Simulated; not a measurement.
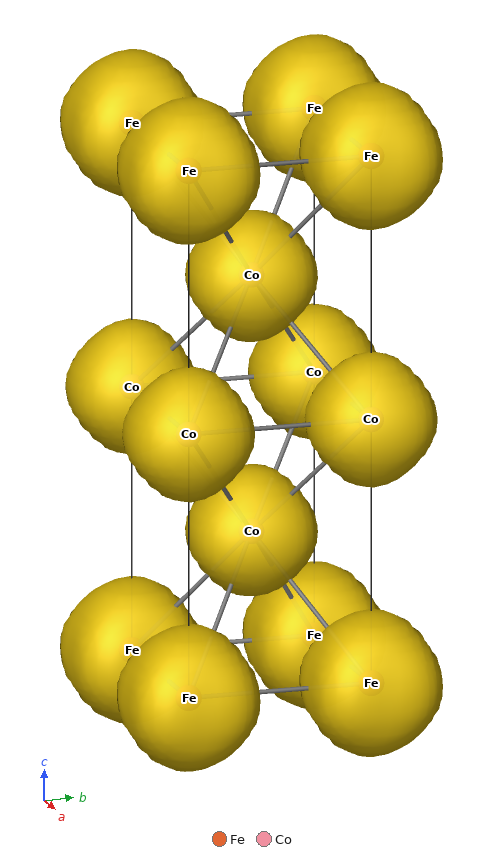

Figure 1: FeCo3. Isosurface of the spin density (up minus down) at +0.1 e/Å³ (yellow), seen slightly off an axis. Sticks mark near contacts.

Space group P4/mmm; a point of a scan over the structure, not its minimum; a structure from a database of computed crystals, not necessarily the ambient phase; changed on purpose from its base cell (shift of Co2 along [0 0 1], its symmetry partners moved alike: +0.000 A in the relaxed cell; volume per atom at fixed shape 10.1200); computed pressure about 12 GPa in this cell; the SCF solution may not be the lowest one; PAW files of the earlier set (soft_1); spin-polarised.

Method: DFT PBEsol, scalar-relativistic, plane waves, PAW.

The density is the valence pseudo-density of a PAW calculation; it isn't the true density close to the nuclei.

```
Fe Co
1.0
     2.41985    0.00000    0.00000
     0.00000    2.41985    0.00000
     0.00000    0.00000    6.91295
Fe Co
1 3
Cartesian
  0.0000 0.0000 0.0000
  1.2099 1.2099 5.1390
  0.0000 0.0000 3.4565
  1.2099 1.2099 1.7740
```

Question: Describe the spin distribution.

Answer: The spin density sits on Fe: +2.3 μB; Co: +1.6 μB (×3) in one cell of 4 atoms: parallel moments (a ferromagnetic arrangement) in this solution. The cell of the calculation (4 atoms) carries 7.0 μB of net spin moment.

Cost: a run of the PBEsol single point behind this (4 atoms in its input) took 32 s of wall time on 4 threads of Arm Neoverse V1, with a peak memory of 0.94 GiB. Command: `dft run input.yaml --threads 4 --pin off --max-ram 8192MiB --backend cpu --events-out ev --progress --plain --runs-dir out`. The host was shared, so the time is rough. The program was a development build.
